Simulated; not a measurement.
## Cs2SnI6 (Fm-3m): the PBE gap against the k mesh of the density

Wanted: the cheapest k mesh of the density that holds the PBE gap of Cs2SnI6 (Fm-3m).

Calculated with an electronic-structure code; DFT, PBE, plane waves, PAW.

## 1. Set-up

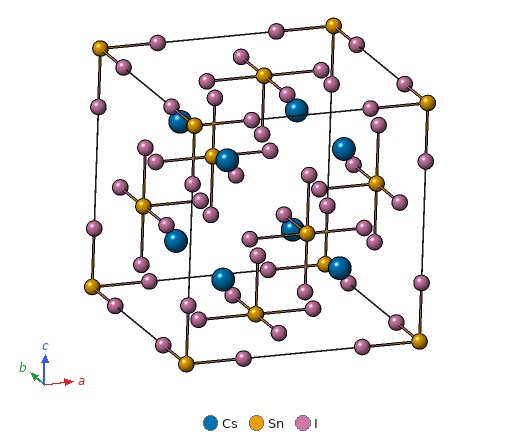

Start, viewed slightly off an axis; caesium blue, tin orange, iodine pink. This picture shows the conventional cell, with its axes. Some periodic images of atoms are drawn too.

The cell and positions come from the Crystallography Open Database and are kept as given unless a step says otherwise. Spin-orbit coupling is left out unless a step names it. The default PAW set here is soft_2. Its files were made with PBE.

## 2. k mesh of the density: 2×2×2

Contents of input.yaml:

```yaml
crystal:
  lattice:
    - [0.0, 5.8138, 5.8138]
    - [5.8138, 0.0, 5.8138]
    - [5.8138, 5.8138, 0.0]
  atoms:
    - { symbol: Cs, position: [0.25, 0.25, 0.25] }
    - { symbol: Cs, position: [0.75, 0.75, 0.75] }
    - { symbol: Sn, position: [0.0, 0.0, 0.0] }
    - { symbol: I, position: [0.75464, 0.24536, 0.24536] }
    - { symbol: I, position: [0.24536, 0.75464, 0.24536] }
    - { symbol: I, position: [0.24536, 0.75464, 0.75464] }
    - { symbol: I, position: [0.75464, 0.24536, 0.75464] }
    - { symbol: I, position: [0.24536, 0.24536, 0.75464] }
    - { symbol: I, position: [0.75464, 0.75464, 0.24536] }
kpoints:
  mp_grid: { grid: [2, 2, 2] }
  band_path:
    path:
      - [0.0, 0.0, 0.0]
      - [0.5, 0.0, 0.5]
      - [0.625, 0.25, 0.625]
      - [0.375, 0.375, 0.75]
      - [0.5, 0.5, 0.5]
      - [0.5, 0.25, 0.75]
    npoints: 1
hamiltonian:
  xc: pbe
scf:
  occupations: { method: fixed }
  n_extra_bands: 7
output:
  eigenvalues: true
  write_density: true
  write_potential: true
  elf: true
  volumetric_format: npy
```

On the command line:

```bash
$ dft run input.yaml --threads 3 --pin off --max-ram 92160MiB --backend cuda --events-out ev --progress --plain --runs-dir out --devices 1 --max-vram 13GiB
```

Numbers of over 12 decimals in the logs are rounded to 6 here.

Output:

```text
scf.n_extra_bands = 7 over 67 filled bands (N_el = 134.0): the run solves 74 bands
GPUs: using 1 of 1 available (devices: 1).
Engine: dft, x86_64-unknown-linux-gnu
Pseudopotentials: kind: paw
Pseudopotential: Cs, paw, valence charge 9, recommended cutoff 420 eV (normal), Cs.paw
Pseudopotential: Sn, paw, valence charge 14, recommended cutoff 420 eV (normal), Sn.paw
Pseudopotential: I, paw, valence charge 17, recommended cutoff 420 eV (normal), I.paw
Functional definition: PBE
  parameter kappa = 0.804
  parameter beta = 0.066725
  exchange = pbe_x(kappa = kappa, mu = beta*pi^2/3)
  correlation = pbe_c(beta = beta)
device memory: the entry about to start is reckoned to put 6.2 GiB on a device that reports 37.7 GiB free (of which the cap on the GPU budget leaves the run 13.0 GiB)
GPU FFT provider: cuFFT
GPU libraries: cuBLAS 13.8.2, cuFFT 12.4.0, cuSOLVER 12.3.4
Crystal: 9 atoms, lattice volume = 393.016 Å³
Basis set: ecut = 420 eV, 7727 PW (Γ)
Bands: 74, of which v1, the nominal top of the filled ones, is band 67 counted from 1 (66 counted from 0)
Symmetry: 48 space group operations
Space group: Fm-3m (ITA 225), of the structure as read, at distance tolerance 7.3e-5 Å
k-points: 3 of 8
Non-local potential: Cs, projectors of the file, l = 0: 3, l = 1: 2, l = 2: 2, l = 3: 2
Non-local potential: Sn, projectors of the file, l = 0: 2, l = 1: 2, l = 2: 2, l = 3: 2
Non-local potential: I, projectors of the file, l = 0: 2, l = 1: 2, l = 2: 2, l = 3: 2
PAW form: soft (Blöchl's): semilocal exchange-correlation on the pseudo side does not see the compensation charge
PAW one-centre angular grid: Cs, 194 points (default); XC on 64 Gauss nodes
PAW one-centre angular grid: Sn, 590 points (default); XC on 64 Gauss nodes
PAW one-centre angular grid: I, 590 points (default); XC on 64 Gauss nodes
Initial density: superposition of atomic densities (neutral atoms: chi_scale 0, normalization atom), corrected by the library's trained network
Initial wavefunctions: pseudopotential atomic-orbital guess
GPU buffer pool allocated for 216000 grid points (all kernels)
GPU transforms: local potential and band sums: pruned to the plane-wave sphere, on 54×60×60
Functional: x = pbe(κ = 0.804, μ = 0.219515), c = pbe(β = 0.066725)
SCF iter   1: F=—  HF=-62451.183247 eV  |F-HF|=—  |Δ(HF+E_count)|=         —  Δρ=1.02e-3  dr2=7.19e-3  ethr=1.77e-3  ⟨swp⟩=6.0  Hψ=785  notcnv=0  defer=11
preconditioner: auto → Resta (q_TF=auto, 2.280 Å⁻¹)  ε∞=3.5  [insulator: Δε(μ)=0.173 eV  Ē_g=9.222 eV  n_scr=64 (ndim 8)  ℏωp=14.5 eV  f_vac=0.063  ε∞_Penn≈3.5]
SCF iter   2: F=—  HF=-62451.183026 eV  |F-HF|=—  |Δ(HF+E_count)|=   2.21e-4  Δρ=5.33e-4  dr2=2.26e-3  ethr=5.36e-6  ⟨swp⟩=3.0  Hψ=514  notcnv=0  defer=13
SCF iter   3: F=—  HF=-62451.183188 eV  |F-HF|=—  |Δ(HF+E_count)|=   1.62e-4  Δρ=2.70e-4  dr2=6.65e-4  ethr=1.68e-6  ⟨swp⟩=2.0  Hψ=267  notcnv=0  defer=12
SCF iter   4: F=—  HF=-62451.183575 eV  |F-HF|=—  |Δ(HF+E_count)|=   3.87e-4  Δρ=9.99e-5  dr2=5.81e-5  ethr=4.96e-7  ⟨swp⟩=3.0  Hψ=436  notcnv=0  defer=12
SCF iter   5: F=—  HF=-62451.183869 eV  |F-HF|=—  |Δ(HF+E_count)|=   2.94e-4  Δρ=2.75e-5  dr2=5.92e-6  ethr=4.34e-8  ⟨swp⟩=2.0  Hψ=420  notcnv=0  defer=11
SCF iter   6: F=—  HF=-62451.183874 eV  |F-HF|=—  |Δ(HF+E_count)|=   4.70e-6  Δρ=9.02e-6  dr2=9.67e-7  ethr=4.42e-9  ⟨swp⟩=3.0  Hψ=510  notcnv=0  defer=11
SCF iter   7: F=-62451.183875 eV  HF=-62451.183875 eV  |F-HF|=2.78e-8  |Δ(HF+E_count)|=   8.01e-7  Δρ=4.22e-6  dr2=6.39e-8  ethr=7.46e-11  ⟨swp⟩=13.0  Hψ=1271  notcnv=0
SCF 1 converged in 7 iterations: F = -62451.183875 eV  dr2 = 6.39e-8
[...]
device memory: the entry about to start is reckoned to put 4.1 GiB on a device that reports 37.7 GiB free (of which the cap on the GPU budget leaves the run 13.0 GiB)
NSCF: frozen V_eff on 6 k-points
SCF converged after 7 iterations
Free energy (F): -62451.183875 eV
Harris-Foulkes:  -62451.183875 eV  (|F-HF|=2.78e-8)
Internal energy: -62451.183875 eV  (E = F + TS)
E sigma→0 (E₀):  -62451.183875 eV
Fermi energy:    4.690666 eV
--- Per-component energies (eV) ---
  E_band       = -2579.648567
  E_kinetic    = 1607.200996
  E_local      = -15393.342743  (includes V_loc(G=0)·N_el)
  E_nonlocal   = -515.021522
  E_hartree    = 7872.834218
  E_xc         = -1498.969575
  E_vxc        = -1120.067901  (∫ρ·V_xc dr)
  E_paw        = -43172.479401  (= ΣΔE_a)
  E_vpaw       = -2904.108581  (= ΣTr[D̂ρ^β])
  E_aug_tail   = -0.000127  (compensation charges beyond the density's cutoff)
  E_ewald      = -11351.405722
  E_smearing   = -0.000000  (= −TS)
  E_closure    = -0.000000  (closes the sum)
  Σ components = -62451.183875   (vs F -62451.183875, Δ=0.00e0)
--- Band table (eV) ---
  k-point 0: bands = [... 63 lower, 4.2137, 4.6907, 4.6907, 4.6907, 4.8331, 8.7208, 8.7208, 8.7208, ... 3 higher]
  k-point 1: bands = [... 63 lower, 4.2234, 4.3105, 4.4010, 4.4010, 5.8138, 8.1724, 9.8308, 9.8308, ... 3 higher]
  k-point 2: bands = [... 63 lower, 3.9765, 3.9765, 4.0498, 4.6623, 6.1632, 9.2347, 9.2347, 9.4026, ... 3 higher]
```

It took 5.8 s on 1 × NVIDIA H100 80GB HBM3 (shared by 6 runs) with 3 threads of AMD EPYC 7R13 (Zen 3), shared host; peak memory 1 GiB.

In the SCF lines HF is the Harris–Foulkes energy and dr2 the Hartree energy of the density residual, in eV; the loop may stop once dr2 is under the threshold and the program's other checks hold. Hψ counts applications of the Hamiltonian.

Numbers from this step:

- gap: 0.1424 eV
- valence top at: Γ
- conduction bottom at: Γ
- least direct gap: 0.1424 eV

The gap is direct, at Γ.

## 3. k mesh of the density: 4×4×4 (the default)

input.yaml, the sections that differ from step 2:

```yaml
kpoints:
  mp_grid: { grid: [4, 4, 4] }
  band_path:
    path:
      - [[0.0, 0.0, 0.0], [0.5, 0.0, 0.5], [0.625, 0.25, 0.625]]
      - [[0.375, 0.375, 0.75], [0.0, 0.0, 0.0], [0.5, 0.5, 0.5], [0.5, 0.25, 0.75], [0.5, 0.0, 0.5]]
    npoints: 10
scf:
  occupations: { method: fermi_dirac, width: 0.02 }
  n_extra_bands: 7
# crystal, hamiltonian, output: as in step 2
```

Output:

```text
[...]
GPUs: using 1 of 1 available (devices: 1).
[...]
GPU FFT provider: cuFFT
GPU libraries: cuBLAS 13.8.2, cuFFT 12.4.0, cuSOLVER 12.3.4
Crystal: 9 atoms, lattice volume = 393.016 Å³
Basis set: ecut = 420 eV, 7727 PW (Γ)
Bands: 74, of which v1, the nominal top of the filled ones, is band 67 counted from 1 (66 counted from 0)
[... 1 set-up line as in the run before ...]
[...]
k-points: 8 of 64
[...]
--- Band table (eV; the first three rows and the last of 8) ---
  k-point 0: bands = [... 63 lower, 4.1986, 4.6724, 4.6724, 4.6724, 4.8310, 8.7186, 8.7186, 8.7186, ... 3 higher]
  k-point 1: bands = [... 63 lower, 4.2209, 4.4866, 4.4866, 4.5321, 5.3802, 8.4859, 9.2684, 9.2684, ... 3 higher]
  k-point 2: bands = [... 63 lower, 4.2072, 4.2931, 4.3853, 4.3853, 5.8103, 8.1722, 9.8299, 9.8299, ... 3 higher]
  k-point 7: bands = [... 63 lower, 3.9234, 4.0511, 4.2835, 4.2835, 6.1587, 9.1994, 9.3965, 9.3965, ... 3 higher]
[key lines of the parts left out:]
SCF converged after 7 iterations
Free energy (F): -62451.364424 eV
Fermi energy:    4.771131 eV
```

Elapsed: 7.7 s, on 1 × NVIDIA H100 80GB HBM3 (shared by 6 runs) with 3 threads; peak memory 1.1 GiB.

This step gave:

```yaml
gap: 0.1587 eV
valence_top_at: Γ
conduction_bottom_at: Γ
least_direct_gap: 0.1587 eV
```

The gap is 0.159 eV, +0.016 eV from the run before at this level.

## 4. k mesh of the density: 6×6×6

input.yaml, the sections that differ from step 3:

```yaml
kpoints:
  mp_grid: { grid: [6, 6, 6] }
  band_path:
    path:
      - [0.0, 0.0, 0.0]
      - [0.5, 0.0, 0.5]
      - [0.625, 0.25, 0.625]
      - [0.375, 0.375, 0.75]
      - [0.5, 0.5, 0.5]
      - [0.5, 0.25, 0.75]
    npoints: 1
scf:
  occupations: { method: fixed }
  n_extra_bands: 7
# crystal, hamiltonian, output: as in step 3
```

Output:

```text
[...]
GPUs: using 1 of 1 available (devices: 1).
[...]
GPU FFT provider: cuFFT
GPU libraries: cuBLAS 13.8.2, cuFFT 12.4.0, cuSOLVER 12.3.4
Crystal: 9 atoms, lattice volume = 393.016 Å³
Basis set: ecut = 420 eV, 7727 PW (Γ)
Bands: 74, of which v1, the nominal top of the filled ones, is band 67 counted from 1 (66 counted from 0)
[... 1 set-up line as in the run before ...]
[...]
k-points: 16 of 216
[...]
--- Band table (eV; the first three rows and the last of 16) ---
  k-point 0: bands = [... 63 lower, 4.1984, 4.6721, 4.6721, 4.6721, 4.8310, 8.7186, 8.7186, 8.7186, ... 3 higher]
  k-point 1: bands = [... 63 lower, 4.2202, 4.5649, 4.5649, 4.6064, 5.1465, 8.6115, 8.9957, 8.9957, ... 3 higher]
  k-point 2: bands = [... 63 lower, 4.2153, 4.4285, 4.4285, 4.4405, 5.5950, 8.3404, 9.5417, 9.5417, ... 3 higher]
  k-point 15: bands = [... 63 lower, 3.9303, 4.0494, 4.0542, 4.4737, 6.1588, 9.2073, 9.3269, 9.4258, ... 3 higher]
[key lines of the parts left out:]
SCF converged after 7 iterations
Free energy (F): -62451.366318 eV
Fermi energy:    4.672111 eV
```

Elapsed: 7.9 s, on 1 × NVIDIA H100 80GB HBM3 (shared by 6 runs) with 3 threads; peak memory 1.2 GiB; 10 s of CPU time.

This step gave:

```yaml
gap: 0.1589 eV
valence_top_at: Γ
conduction_bottom_at: Γ
least_direct_gap: 0.1589 eV
```

The gap is 0.159 eV, as in the run before at this level.

## 5. The series

Differences are against the last row; a negative gap means that bands overlap, and a run with a band path holds that path's time. Times are wall times on 1 × NVIDIA H100 80GB HBM3 (shared by 6 runs) with 3 threads of AMD EPYC 7R13 (Zen 3), shared host, good to a factor of about two.

```
k mesh of the density  gap (eV)  direct gap (eV)  gap error (eV)  energy error (meV/atom)  irreducible k   time
                2×2×2     0.142            0.142          −0.017                    +20.3              3  5.8 s
                4×4×4     0.159            0.159         −0.0003                     +0.2              8  7.7 s
                6×6×6     0.159            0.159          +0.000                     +0.0             16  7.9 s
```

## 6. What came out

```json
{
 "2×2×2": "0.142 eV",
 "4×4×4": "0.159 eV",
 "6×6×6": "0.159 eV"
}
```

What this shows: The gap holds to 0.02 eV from 2×2×2 on, the cheapest setting tried. At 2×2×2 the gap is off by −0.017 eV and the energy by +20 meV/atom. The gap is read over the mesh and added points near the edges, so meshes differ mainly through the density and, for a hybrid, the exchange operator.

[Paths, hosts, dates, memory and timing lines, banners, echoed tables and standing remarks are left out of the program output.]

[Logs are printed without paths, hosts, clocks, repeated set-up lines and the standing remarks that a program may print on its own settings, such as how far it seeks lower states.]

[Runs of the session that timed out or met a known fault of the program may be left out.]

[Cells called generated may have been cut or substituted from an entry of the Crystallography Open Database or the Materials Project.]

[Hosts, paths, dates, database ids (printed as entryN), source tags and the programs' standing remarks are cut or masked in the printed files.]
